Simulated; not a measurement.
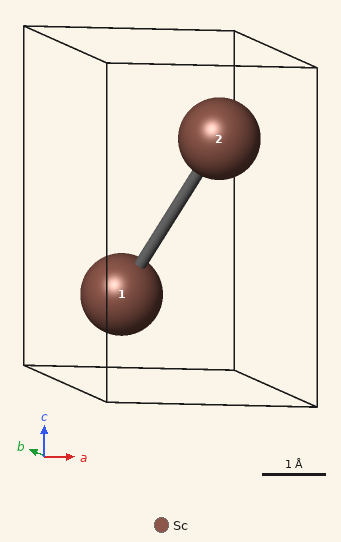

Fig. 1: The structure (ball-and-stick view of the cell of the calculation, seen slightly off an axis; atoms are numbered from 1 in the order of the input). An atom can appear more than once, as a periodic image.

**Single-point calculation of Sc**

- system: Sc (2 atoms in the cell)
- method: DFT PBEsol, scalar-relativistic, plane waves, PAW, no spin polarisation

The structure derives from an entry of the Crystallography Open Database. It belongs to a series of runs on one base structure; here: strain +0.025 along x and y, +0.050 along z, atoms carried along. Figures and captions count atoms from 1; the log counts them from 0 in places.

## Input file
```yaml
crystal:
  lattice:
    - [3.3915178447, 0.0, 0.0]
    - [-1.6957589223, 2.9371406109, 0.0]
    - [0.0, 0.0, 5.5314]
  atoms:
    - { symbol: Sc, position: [0.3333333333, 0.6666666667, 0.25] }
    - { symbol: Sc, position: [0.6666666667, 0.3333333333, 0.75] }
basis:
  ecutwfc: 420
kpoints:
  mp_grid: { grid: [18, 18, 10] }
hamiltonian:
  xc: pbesol
scf:
  occupations: { method: gaussian, width: 0.15 }
output:
  forces: true
  stress: true
  eigenvalues: true
  write_density: true
  write_potential: true
  elf: true
  volumetric_format: npy
```

Machine: 1 thread of Arm Neoverse V2, 24 GiB of memory available, shared host.

Launched with:
```bash
dft run input.yaml --threads 1 --pin off --max-ram 2560MiB --backend cpu --events-out ev --progress --plain --runs-dir out
```

## Log
```
Engine: dft, aarch64-unknown-linux-gnu
Pseudopotentials: kind: paw
Pseudopotential: Sc, paw, valence charge 11, recommended cutoff 420 eV (normal), Sc.paw
Functional definition: PBEsol
  exchange = pbesol_x
  correlation = pbesol_c
Crystal: 2 atoms, lattice volume = 55.100 Å³
Basis set: ecut = 420 eV, 1099 PW (Γ), exchange–correlation on 48×48×80 points (8 copies of the dense FFT grid, shifted against one another)
Bands: 15, of which v1, the nominal top of the filled ones, is band 11 counted from 1 (10 counted from 0)
Symmetry: 24 space group operations
Space group: P63/mmc (ITA 194), of the structure as read, at distance tolerance 3.8e-5 Å
k-points: 222 of 3240
Non-local potential: Sc, projectors of the file, l = 0: 3, l = 1: 2, l = 2: 3, l = 3: 1
PAW form: soft (Blöchl's): semilocal exchange-correlation on the pseudo side does not see the compensation charge
PAW frozen core: Sc, regenerated for the run's functional, and the local potential with it (the file was generated under x = pbe(κ = 0.804, μ = 0.2195149727645171), c = pbe(β = 0.06672455060314922))
PAW one-centre angular grid: Sc, 590 points (default); XC on 64 Gauss nodes
Initial density: superposition of atomic densities (neutral atoms: chi_scale 0, normalization atom), corrected by the library's trained network
Initial wavefunctions: pseudopotential atomic-orbital guess
Functional: x = pbesol(κ = 0.804, μ = 0.12345679012345678), c = pbesol(β = 0.046)
SCF iter   1: F=—  HF=-4222.568819 eV  |F-HF|=—  |Δ(HF+E_count)|=         —  Δρ=3.83e-3  dr2=8.38e-3  ethr=1.77e-3  ⟨swp⟩=3.1  Hψ=12779  notcnv=0
preconditioner: auto → Kerker (q_TF=auto, 2.341 Å⁻¹)  [metal: Δε(μ)=0.003 eV  Ē_g=2.332 eV  σ=0.150 eV  W_gap=0.01  n_scr=10 (ndim 8)  ℏωp=12.3 eV  f_vac=0.000  D(μ)=4.92/eV (n_scr^D=54)]
SCF iter   2: F=—  HF=-4222.566173 eV  |F-HF|=—  |Δ(HF+E_count)|=   2.65e-3  Δρ=1.65e-3  dr2=1.69e-3  ethr=3.81e-5  ⟨swp⟩=2.2  Hψ=6525  notcnv=0
SCF iter   3: F=—  HF=-4222.565718 eV  |F-HF|=—  |Δ(HF+E_count)|=   4.55e-4  Δρ=3.02e-4  dr2=4.80e-5  ethr=7.69e-6  ⟨swp⟩=2.9  Hψ=5726  notcnv=0
SCF iter   4: F=—  HF=-4222.565708 eV  |F-HF|=—  |Δ(HF+E_count)|=   9.40e-6  Δρ=4.92e-5  dr2=1.34e-6  ethr=2.18e-7  ⟨swp⟩=1.9  Hψ=3940  notcnv=0
iter 5 did not close the SCF: its close was put off for the readings that it lacked (scf_convergence_deferred on its scf_iter line)
SCF iter   5: F=-4222.565708 eV  HF=-4222.565708 eV  |F-HF|=1.30e-8  |Δ(HF+E_count)|=   1.20e-7  Δρ=1.01e-5  dr2=5.13e-8  ethr=6.10e-9  ⟨swp⟩=2.5  Hψ=4295  notcnv=0
SCF iter   6: F=-4222.565708 eV  HF=-4222.565708 eV  |F-HF|=1.60e-10  |Δ(HF+E_count)|=   3.41e-9  Δρ=1.36e-6  dr2=5.62e-10  ethr=2.33e-10  ⟨swp⟩=4.4  Hψ=16379  notcnv=0
SCF 1 converged in 6 iterations: F = -4222.565708 eV  dr2 = 5.62e-10
  greatest PAW one-centre occupation: 0.998 electrons in one spin orbital (limit 2), on the Sc atom at site 1 (counted from 0), in its partial waves of l = 0
SCF converged after 6 iterations
Free energy (F): -4222.565708 eV
Harris-Foulkes:  -4222.565708 eV  (|F-HF|=1.60e-10)
Internal energy: -4222.510002 eV  (E = F + TS)
E sigma→0 (E₀):  -4222.537855 eV
Entropy (-TS):   -0.055706 eV (-27.853 meV/atom)
Fermi energy:    7.951683 eV
--- Per-component energies (eV) ---
  E_band       = -368.516753
  E_kinetic    = 516.207572
  E_local      = -1777.915433  (includes V_loc(G=0)·N_el)
  E_nonlocal   = 167.696687
  E_hartree    = 605.187189
  E_xc         = -204.281694
  E_vxc        = -253.873946  (∫ρ·V_xc dr)
  E_paw        = -1863.497701  (= ΣΔE_a)
  E_vpaw       = -231.006336  (= ΣTr[D̂ρ^β])
  E_aug_tail   = 0.000020  (compensation charges beyond the density's cutoff)
  E_ewald      = -1666.164692
  E_core_change = 0.258050  (= ΣΔE_core)
  E_smearing   = -0.055706  (= −TS)
  E_closure    = 0.000000  (closes the sum)
  Σ components = -4222.565708   (vs F -4222.565708, Δ=0.00e0)
--- Forces (eV/Å), atoms counted from 1 ---
  atom   1  Sc     0.00000000     0.00000000     0.00000000
  atom   2  Sc    -0.00000000    -0.00000000    -0.00000000
  max |Σ_I F_I| component: 1.85e-17 eV/Å
--- Stress (GPa, compression-positive) ---
       -5.821341      -0.000000       0.000000
       -0.000000      -5.821341      -0.000000
        0.000000      -0.000000      -8.209260
  P = ⅓ Tr σ = -6.6173 GPa (-66.173 kbar)
--- Band table (eV; the first three rows and the last of 222) ---
  k-point 0: bands = ["-41.5590", "-41.5221", "-20.3757", "-20.1456", "-20.1456", "-20.1087", "-20.1087", "-20.1046", "3.0372", "6.3384", "8.0785", "9.3957", "9.4255", "9.4255", "9.7513"]
  k-point 1: bands = ["-41.5581", "-41.5230", "-20.3692", "-20.1447", "-20.1447", "-20.1114", "-20.1096", "-20.1096", "3.0947", "6.2110", "8.1042", "9.3602", "9.4060", "9.4060", "9.7242"]
  k-point 2: bands = ["-41.5555", "-41.5256", "-20.3504", "-20.1421", "-20.1421", "-20.1310", "-20.1123", "-20.1123", "3.2655", "5.8677", "8.1839", "9.2577", "9.3685", "9.3685", "9.6525"]
  k-point 221: bands = ["-41.5133", "-41.5133", "-20.3226", "-20.3226", "-20.2694", "-20.2694", "-20.1557", "-20.1557", "7.6320", "7.6320", "7.8531", "7.8531", "8.1433", "8.1433", "10.0187"]
```

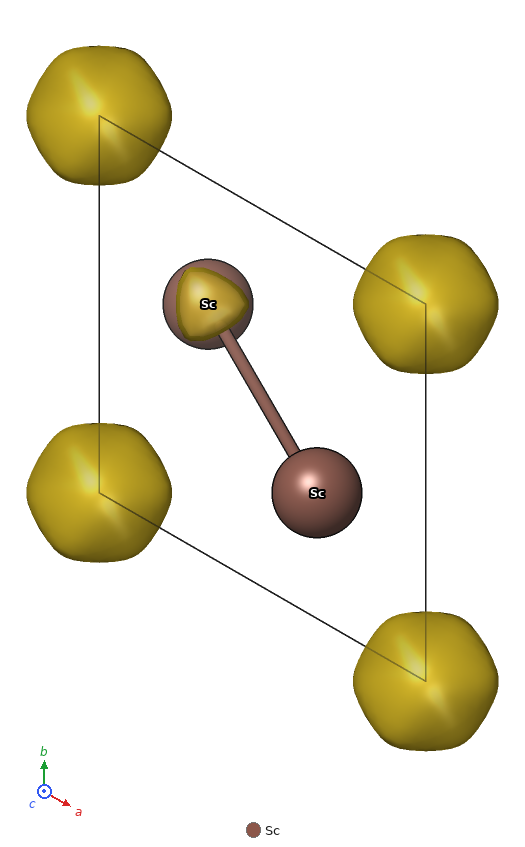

Fig. 2: Isosurface of the electron localisation function at 0.65 (yellow), seen along the c axis. Only the valence region is drawn (cores and ρ < 0.01 e/Å³ removed). Sticks mark near contacts. The outline is the cell set on symmetry axes. Values along the shortest contacts: Sc–Sc (3.39 Å): the ELF is about 0.30 at the midpoint; no shared electron pair. Core electrons are frozen (PAW), so the fields are smoothed inside the atomic spheres.

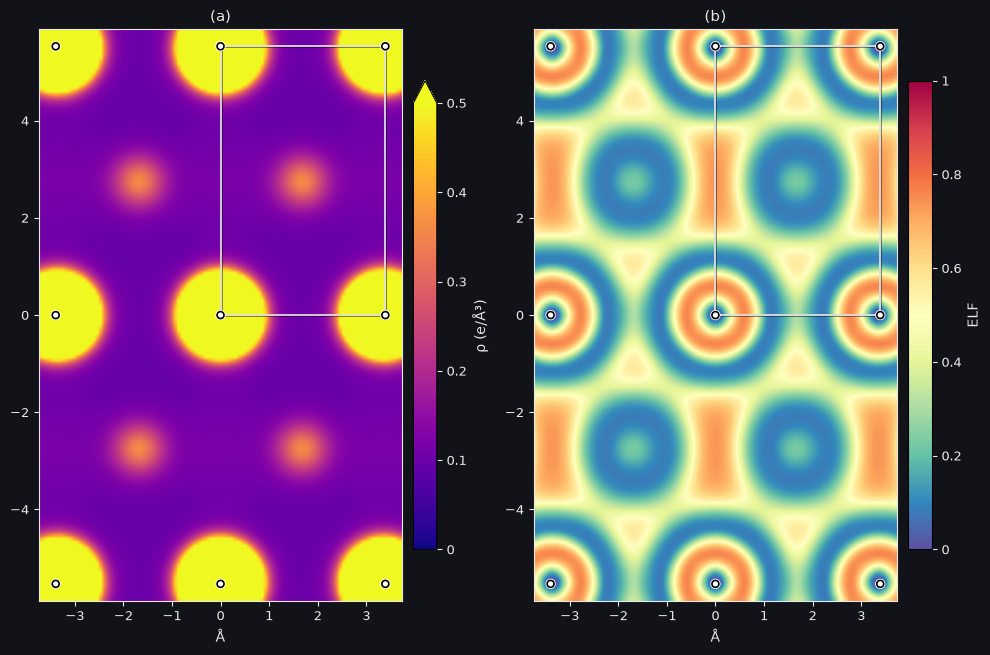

Fig. 3: (a) valence electron density; (b) ELF on the (100) plane of the conventional cell. Circles mark the nuclei in the plane (Sc). Sc–Sc (3.39 Å): ρ at the midpoint is about 0.1 e/Å³; the ELF is about 0.30 at the midpoint (no localised pair between them). Away from the nuclei the density in this plane falls to 0.1 e/Å³ at its lowest. The strong features right at Sc lie inside the PAW spheres (semicore, d or f shells) and say nothing about bonding.

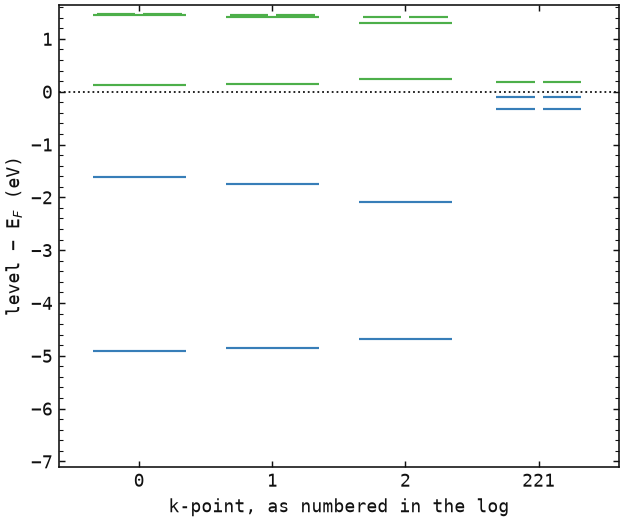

Fig. 4: Kohn–Sham levels near the Fermi level (dotted) at the few k-points that the log prints; levels within 0.02 eV of each other stand side by side. The system is metallic on the full mesh.

## Key numbers

```csv
quantity,value
outcome,converged
space group (tolerance 0.01 Å),P6₃/mmc (194)
electrons treated,22
free energy,−4222.5657 eV
Fermi energy,7.952 eV
gap on the k-point mesh,none (metallic)
pressure,−6.62 GPa
largest force (length of the vector),under 0.001 eV/Å
wall time,8.3 s
peak memory,0.42 GiB
```

## Notes

The cell is under a tension of 6.6 GPa at this level, so it is not at its equilibrium volume.
